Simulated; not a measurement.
# Single-point calculation of TaN

The run: single-point calculation of TaN (P6₃/mmc, 4 atoms in the cell). Method and program: DFT, PBE, dispersion d4, plane waves, PAW, spin-polarised.

The structure derives from an entry of the Crystallography Open Database. Figures and captions count atoms from 1; the log counts them from 0 in places.

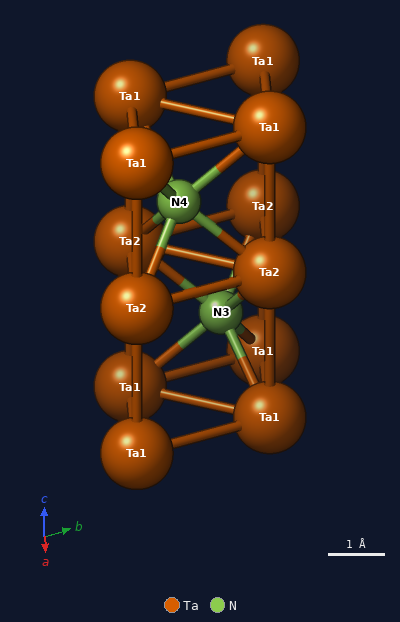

The structure (ball-and-stick view of the cell of the calculation, seen at an oblique angle; atoms are numbered from 1 in the order of the input). An atom can appear more than once, as a periodic image. Near neighbours in the periodic cell (some may lie outside the picture): Ta has 6 N at 2.17 Å and 8 Ta at 2.82 to 2.87 Å; N has 6 Ta at 2.17 Å.

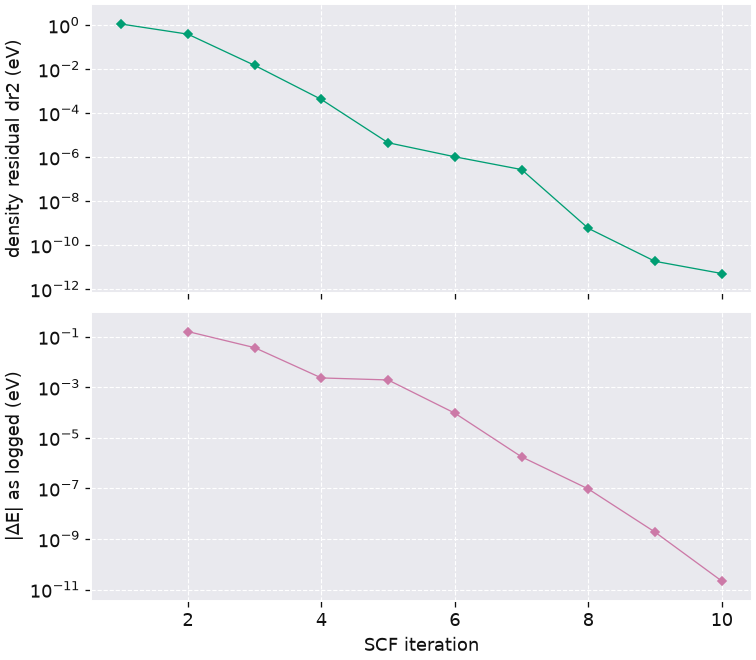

Convergence of the self-consistent field: density residual dr2 and size of the energy change against the SCF iteration. The residual falls at every step.

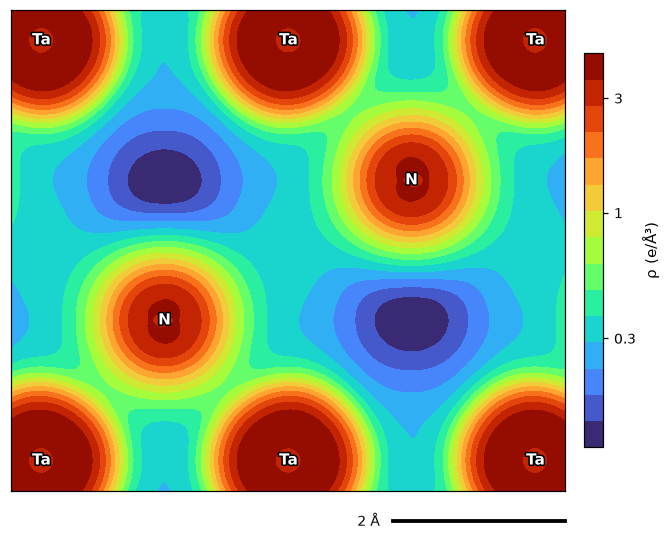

Valence pseudo-density on the (110) plane of the conventional cell. The section cuts through Ta and N sites. Ta–N (2.17 Å): ρ is about 0.59 e/Å³ halfway. Ta–Ta (2.87 Å): ρ at the midpoint is about 0.29 e/Å³. Away from the nuclei the density in this plane falls to 0.11 e/Å³ at its lowest. Core electrons are frozen (PAW), so the fields are smoothed inside the atomic spheres.

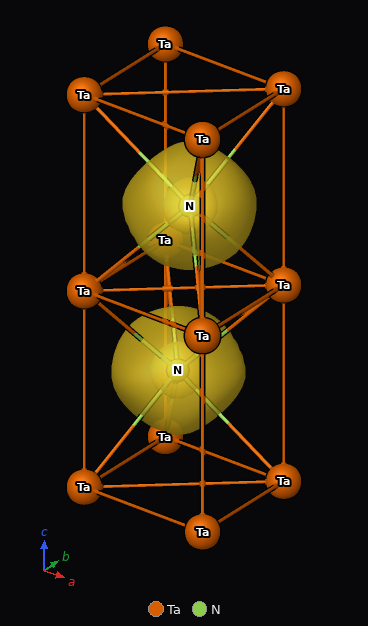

Isosurface of the ELF at 0.6 (yellow), seen slightly off an axis. Only the valence region is drawn (cores and ρ < 0.01 e/Å³ removed). Sticks mark near contacts. The outline is the cell set on symmetry axes. Along the contacts the grid gives the following. Ta–N (2.17 Å): the ELF is about 0.15 at the midpoint (a polar contact without a shared pair, in a metal). Ta–Ta (2.82 Å): the ELF is about 0.25 at the midpoint; no localised pair between them.

The input and output of the run follow.

The input
```yaml
crystal:
  lattice:
    - [2.820536920147, -2.671318771817e-11, 4.557505793431e-18]
    - [-1.41026846005, 2.442656625173, -2.278752896678e-18]
    - [7.353608576975e-18, -1.291346393463e-32, 5.74321900437]
  atoms:
    - { symbol: Ta, position: [-8.017142988332e-35, 3.876087495189e-35, 9.790209590379e-36], spin: 2.0 }
    - { symbol: Ta, position: [0.0, 2.812063477217e-35, 0.5], spin: 2.0 }
    - { symbol: "N", position: [0.3333333333333, 0.6666666666667, 0.25] }
    - { symbol: "N", position: [0.6666666666667, 0.3333333333333, 0.75] }
basis:
  ecutwfc: 420
  ecutrho_ratio: 4
kpoints:
  mp_grid: { grid: [8, 8, 6] }
hamiltonian:
  xc: pbe
  dispersion: d4
scf:
  occupations: { method: gaussian, width: 0.05 }
  mixing: { preconditioner: ldos }
output:
  forces: true
  stress: true
  write_density: true
  write_potential: true
  elf: true
  volumetric_format: npy
magnetization:
  spin_polarized: true
```

Launch command:
```bash
dft run input.yaml --threads 4 --pin off --max-ram 8192MiB --backend cpu --events-out ev --progress --plain --runs-dir out
```

Output
```
Engine: dft, aarch64-unknown-linux-gnu
Pseudopotentials: kind: paw
Pseudopotential: Ta, paw, valence charge 13, recommended cutoff 420 eV (normal), Ta.paw
Pseudopotential: N, paw, valence charge 5, recommended cutoff 420 eV (normal), N.paw
Functional definition: PBE
  parameter kappa = 0.804
  parameter beta = 0.06672455060314922
  exchange = pbe_x(kappa = kappa, mu = beta*pi^2/3)
  correlation = pbe_c(beta = beta)
Crystal: 4 atoms, lattice volume = 39.568 Å³
Basis set: ecut = 420 eV, 787 PW (Γ), exchange–correlation on 40×40×80 points (8 copies of the dense FFT grid, shifted against one another)
Bands: 24, of which v1, the nominal top of the filled ones, is band 18 counted from 1 (17 counted from 0)
Symmetry: 24 space group operations
Space group: P63/mmc (ITA 194), of the structure as read, at distance tolerance 3.4e-5 Å
Magnetic group: BNS 194.263 (UNI 1493), of the structure as read, at distance tolerance 3.4e-5 Å
k-points: 40 of 384
Non-local potential: Ta, projectors of the file, l = 0: 3, l = 1: 2, l = 2: 2, l = 3: 1
Non-local potential: N, projectors of the file, l = 0: 2, l = 1: 2, l = 2: 1
PAW form: soft (Blöchl's): semilocal exchange-correlation on the pseudo side does not see the compensation charge
PAW one-centre angular grid: Ta, 590 points (default); XC on 64 Gauss nodes
PAW one-centre angular grid: N, 110 points (default); XC on 64 Gauss nodes
Initial density: superposition of atomic densities (chi_scale 0.1, normalization cell, long waves kept (reshape's long-wave potential 0.00 eV rms))
Starting moments: Σ|m| = 4 μB on 2 of 4 sites
Initial wavefunctions: pseudopotential atomic-orbital guess
Functional: x = pbe(κ = 0.804, μ = 0.2195149727645171), c = pbe(β = 0.06672455060314922)
spin=Collinear: LDOS preconditioning applied to the charge; magnetization (m = ρ↑ − ρ↓) channel mixes plain (no charge-response kernel on spin).
SCF iter   1: F=—  HF=-20637.203344 eV  |F-HF|=—  |Δ(HF+E_count)|=         —  Δρ=6.76e-2 (↑6.76e-2 ↓6.12e-2)  dr2=1.12e0  dr2_m=1.21e0  M=0.190 μB ∫|m|=0.462 μB  β_m=0.30  ethr=3.10e-3  ⟨swp⟩=5.9  Hψ=8565  notcnv=0
Mixer restart at iter 1: flushing history
SCF iter   2: F=—  HF=-20637.044104 eV  |F-HF|=—  |Δ(HF+E_count)|=   1.59e-1  Δρ=4.73e-2 (↑4.73e-2 ↓4.17e-2)  dr2=3.88e-1  dr2_m=6.05e-1  M=0.172 μB ∫|m|=0.388 μB  β_m=0.60  ethr=3.10e-3  ⟨swp⟩=1.4  Hψ=2630  notcnv=0  defer=29
SCF iter   3: F=—  HF=-20637.080837 eV  |F-HF|=—  |Δ(HF+E_count)|=   3.67e-2  Δρ=8.09e-3 (↑8.09e-3 ↓5.15e-3)  dr2=1.48e-2  dr2_m=1.28e-2  M=0.053 μB ∫|m|=0.127 μB  β_m=0.64  ethr=1.08e-3  ⟨swp⟩=2.4  Hψ=3072  notcnv=0  defer=130
SCF iter   4: F=—  HF=-20637.083169 eV  |F-HF|=—  |Δ(HF+E_count)|=   2.33e-3  Δρ=2.21e-3 (↑1.83e-3 ↓2.21e-3)  dr2=4.17e-4  dr2_m=1.21e-3  M=0.014 μB ∫|m|=0.047 μB  β_m=0.80  ethr=4.12e-5  ⟨swp⟩=2.6  Hψ=3660  notcnv=0  defer=131
SCF iter   5: F=—  HF=-20637.085109 eV  |F-HF|=—  |Δ(HF+E_count)|=   1.94e-3  Δρ=5.00e-4 (↑5.00e-4 ↓4.96e-4)  dr2=4.49e-6  dr2_m=8.79e-5  M=0.002 μB ∫|m|=0.011 μB  β_m=0.90  ethr=1.16e-6  ⟨swp⟩=2.0  Hψ=3251  notcnv=0  defer=131
SCF iter   6: F=—  HF=-20637.085204 eV  |F-HF|=—  |Δ(HF+E_count)|=   9.44e-5  Δρ=7.43e-5 (↑7.43e-5 ↓6.33e-5)  dr2=1.03e-6  dr2_m=1.32e-6  M=0.000 μB ∫|m|=0.001 μB  β_m=0.95  ethr=1.25e-8  ⟨swp⟩=3.0  Hψ=3903  notcnv=0  defer=131
SCF iter   7: F=—  HF=-20637.085206 eV  |F-HF|=—  |Δ(HF+E_count)|=   1.77e-6  Δρ=1.76e-5 (↑1.76e-5 ↓1.10e-5)  dr2=2.71e-7  dr2_m=1.20e-8  M=-0.000 μB ∫|m|=0.000 μB  β_m=0.86  ethr=2.85e-9  ⟨swp⟩=2.0  Hψ=3363  notcnv=0  defer=131
SCF iter   8: F=—  HF=-20637.085205 eV  |F-HF|=—  |Δ(HF+E_count)|=   9.53e-8  Δρ=1.76e-6 (↑1.68e-6 ↓1.76e-6)  dr2=5.76e-10  dr2_m=5.91e-10  M=-0.000 μB ∫|m|=0.000 μB  β_m=0.93  ethr=7.53e-10  ⟨swp⟩=2.0  Hψ=3263  notcnv=0  defer=131
SCF iter   9: F=—  HF=-20637.085205 eV  |F-HF|=—  |Δ(HF+E_count)|=   1.87e-9  Δρ=3.50e-7 (↑3.29e-7 ↓3.50e-7)  dr2=1.82e-11  dr2_m=3.08e-11  M=-0.000 μB ∫|m|=0.000 μB  β_m=0.96  ethr=1.60e-12  ⟨swp⟩=2.0  Hψ=3330  notcnv=0  defer=131
SCF iter  10: F=-20637.085205 eV  HF=-20637.085205 eV  |F-HF|=0.00e0  |Δ(HF+E_count)|=  2.18e-11  Δρ=9.19e-8 (↑6.81e-8 ↓9.19e-8)  dr2=5.08e-12  dr2_m=1.21e-12  M=-0.000 μB ∫|m|=0.000 μB  ethr=1.00e-12  ⟨swp⟩=9.8  Hψ=9472  notcnv=0
SCF 1 converged in 10 iterations: F = -20637.085205 eV  dr2 = 5.08e-12
  greatest PAW one-centre occupation: 0.999 electrons in one spin orbital (limit 2), on the Ta atom at site 1 (counted from 0), in its partial waves of l = 0
WARN: the starting moments were not kept: the SCF closed with an absolute magnetisation of 1.6e-6 μB, where they sum to 4 μB in size (2 sites). That is at most 0.1 of that sum. Measured as dr2_m measures the in/out step, that magnetisation stands 2.5e-13 eV from none, at or under the dr2_threshold of 1.0e-7 eV: it is no larger than a step whose dr2_m would equal this threshold. The system may hold no moment; this SCF shows only that its start led to no more than that. To try another start: raise the starting moments (crystal.atoms[].spin, magnetization.per_species, magnetization.initial_magnetization, or on a non-collinear deck that types none of these the spinor_matrix: blocks that start its atoms; where the total moment is fixed, keep their sum and leave initial_magnetization as it is; typed ones take the place of any that the run laid by itself, positive ones on a crystal's lanthanoids without a Hubbard term where scf.initial_density.shell_occupations: [] is typed) or, if the notice of its spin-set hold's release reads "site moments contracting" or "site moments show no strong build", lengthen the hold (scf.mixing.spin_hold: { on: { confirm: 4 } }). Each may lead to a state that holds a moment. A second SCF, from the converged charge density, with the starting moments and any scf.initial_density.shell_occupations laid on it anew, would have followed, and was not run: the deck does not ask for one (magnetization.retry_lost_moments is false, the default). To let it run, set magnetization.retry_lost_moments: true and run the deck again, where that key's refused combinations let it; where memory then withholds it, that run's warning says so.
SCF converged after 10 iterations
Magnetization: -0.0000 μB (18.0000 up, 18.0000 down)
Absolute magnetization: 0.0000 μB (∫|ρ↑−ρ↓|, with the PAW one-centre terms)
Spin contamination: 0.0000 ħ² per cell (⟨S²⟩ above its minimum at these occupations)
Per-site moments (μB) at R_I (Å): [(-1.8471685723629004e-7, 0.8955473601617013), (-1.8471685726376551e-7, 0.8955473601617013), (-5.411545657354628e-8, 0.8955473601617013), (-5.4115456607955534e-8, 0.8955473601617013)]
Free energy (F): -20637.085205 eV
Harris-Foulkes:  -20637.085205 eV  (|F-HF|=0.00e0)
Internal energy: -20637.083744 eV  (E = F + TS)
E sigma→0 (E₀):  -20637.084475 eV
Entropy (-TS):   -0.001461 eV (-0.365 meV/atom)
Fermi energy:    22.102309 eV
--- Per-component energies (eV) ---
  E_band       = -34.299128
  E_kinetic    = 1013.970096
  E_local      = -1084.552702  (includes V_loc(G=0)·N_el)
  E_nonlocal   = 123.180216
  E_hartree    = 375.803612
  E_xc         = -564.031717
  E_vxc        = -570.264594  (∫ρ·V_xc dr)
  E_paw        = -17050.881238  (= ΣΔE_a)
  E_vpaw       = -268.239922  (= ΣTr[D̂ρ^β])
  E_aug_tail   = 0.000551  (compensation charges beyond the density's cutoff)
  E_ewald      = -3449.213944
  E_disp       = -1.358618  (pairwise vdW)
  E_smearing   = -0.001461  (= −TS)
  E_closure    = -0.000000  (closes the sum)
  Σ components = -20637.085205   (vs F -20637.085205, Δ=0.00e0)
--- Forces (eV/Å), atoms counted from 1 ---
  atom   1  Ta    -0.00000000    -0.00000000     0.00000000
  atom   2  Ta    -0.00000000    -0.00000000     0.00000000
  atom   3  N     -0.00000000    -0.00000000    -0.00000000
  atom   4  N      0.00000000     0.00000000     0.00000000
  max |Σ_I F_I| component: 5.55e-17 eV/Å
--- Stress (GPa, compression-positive) ---
       33.523197      -0.000000      -0.000000
       -0.000000      33.523197      -0.000000
       -0.000000      -0.000000      32.662245
  P = ⅓ Tr σ = 33.2362 GPa (332.362 kbar)
--- Band table (eV; the first three rows and the last of 80) ---
  k-point 0 ↑: bands = ["-46.0052", "-45.9496", "-13.3993", "-12.3512", "-12.0091", "-12.0091", "-11.9246", "-11.9246", "3.9884", "6.8842", "12.4316", "16.9937", "16.9937", "17.4709", "18.5708", "20.1424", "20.1424", "21.9472", "21.9472", "22.8624", "22.8624", "24.7941", "26.4438", "26.7496"]
  k-point 1 ↑: bands = ["-46.0015", "-45.9533", "-13.3346", "-12.4278", "-12.0035", "-12.0035", "-11.9303", "-11.9303", "4.1496", "6.6211", "12.7657", "16.8726", "17.1160", "17.1160", "19.1363", "19.6403", "19.6403", "22.4439", "22.4439", "22.9497", "22.9497", "24.2119", "26.6549", "26.6549"]
  k-point 2 ↑: bands = ["-45.9914", "-45.9635", "-13.1543", "-12.6317", "-11.9881", "-11.9881", "-11.9459", "-11.9459", "4.6012", "5.9922", "13.6067", "15.8328", "17.4762", "17.4762", "18.8080", "18.8080", "20.1627", "22.9004", "23.1276", "23.1276", "23.1675", "23.1675", "26.6143", "26.6143"]
  k-point 39 ↓: bands = ["-45.8339", "-45.8339", "-13.1735", "-13.1735", "-12.7785", "-12.7785", "-12.5356", "-12.5356", "6.5932", "6.5932", "14.4687", "14.4687", "15.7298", "15.7298", "16.7206", "16.7206", "21.4761", "21.4761", "25.0681", "25.0681", "26.3109", "26.3109", "27.0769", "27.0769"]
```

File v_z.tsv
```
# z_ang	v_es[eV]	v_tot_up[eV]	v_tot_dn[eV]
# format = dft-planar-average/11
# xc	pbe
# density_cutoff_ev	1680
# datasets	Ta=:simpson_from_first_knot:soft	N=:simpson_from_first_knot:soft
# lattice	2.820536920	-0.000000000	0.000000000
# lattice	-1.410268460	2.442656625	-0.000000000
# lattice	-0.000000000	0.000000000	5.743219004
# sites	4
# site	73	-0.000000000	0.000000000	0.000000000
# site	73	-0.000000000	0.000000000	2.871609502
# site	7	0.000000000	1.628437750	1.435804751
# site	7	1.410268460	0.814218875	4.307414253
0.000000	-1.442682e0	-1.764395e1	-1.764396e1
0.143580	-5.515118e-1	-1.657945e1	-1.657946e1
0.287161	1.916710e0	-1.359927e1	-1.359927e1
0.430741	5.366704e0	-9.360011e0	-9.360013e0
0.574322	9.070221e0	-4.763793e0	-4.763795e0
0.717902	1.220916e1	-8.946974e-1	-8.946979e-1
0.861483	1.387306e1	1.123897e0	1.123897e0
1.005063	1.400266e1	1.253969e0	1.253969e0
1.148644	1.311746e1	1.687543e-1	1.687555e-1
1.292224	1.207024e1	-1.066735e0	-1.066733e0
1.435805	1.164796e1	-1.543421e0	-1.543420e0
1.579385	1.207024e1	-1.066735e0	-1.066733e0
1.722966	1.311746e1	1.687543e-1	1.687555e-1
1.866546	1.400266e1	1.253969e0	1.253969e0
2.010127	1.387306e1	1.123897e0	1.123897e0
2.153707	1.220916e1	-8.946974e-1	-8.946979e-1
2.297288	9.070221e0	-4.763793e0	-4.763795e0
2.440868	5.366704e0	-9.360011e0	-9.360013e0
2.584449	1.916710e0	-1.359927e1	-1.359927e1
2.728029	-5.515118e-1	-1.657945e1	-1.657946e1
2.871610	-1.442682e0	-1.764395e1	-1.764396e1
3.015190	-5.515118e-1	-1.657945e1	-1.657946e1
3.158770	1.916710e0	-1.359927e1	-1.359927e1
3.302351	5.366704e0	-9.360011e0	-9.360013e0
3.445931	9.070221e0	-4.763793e0	-4.763795e0
3.589512	1.220916e1	-8.946974e-1	-8.946979e-1
3.733092	1.387306e1	1.123897e0	1.123897e0
3.876673	1.400266e1	1.253969e0	1.253969e0
4.020253	1.311746e1	1.687543e-1	1.687555e-1
4.163834	1.207024e1	-1.066735e0	-1.066733e0
4.307414	1.164796e1	-1.543421e0	-1.543420e0
4.450995	1.207024e1	-1.066735e0	-1.066733e0
4.594575	1.311746e1	1.687543e-1	1.687555e-1
4.738156	1.400266e1	1.253969e0	1.253969e0
4.881736	1.387306e1	1.123897e0	1.123897e0
5.025317	1.220916e1	-8.946974e-1	-8.946979e-1
5.168897	9.070221e0	-4.763793e0	-4.763795e0
5.312478	5.366704e0	-9.360011e0	-9.360013e0
5.456058	1.916710e0	-1.359927e1	-1.359927e1
5.599639	-5.515118e-1	-1.657945e1	-1.657946e1
```

Summary

| quantity | value |
| --- | --- |
| outcome | converged |
| space group (tolerance 0.01 Å) | P6₃/mmc (194) |
| electrons treated | 36 |
| free energy | −20637.0852 eV |
| Fermi energy | 22.102 eV |
| net moment of the cell | 0.00 μB |
| integrated absolute moment | 0.00 μB |
| pressure | 33.24 GPa |
| largest force (length of the vector) | under 0.001 eV/Å |
| hardware | 4 threads of Arm Neoverse V1, 24 GiB of memory available, shared host |
| wall time | 2.2 s (CPU time 7.7 s) |
| peak memory | 0.36 GiB |

Remarks

Settings chosen away from the usual ones: hamiltonian.dispersion = "d4", scf.mixing.preconditioner = "ldos". The program warns: some starting moments were not kept. Spin–orbit coupling is left out, which matters for Ta. The cell is under a pressure of 33 GPa at this level, so it is not at its equilibrium volume.
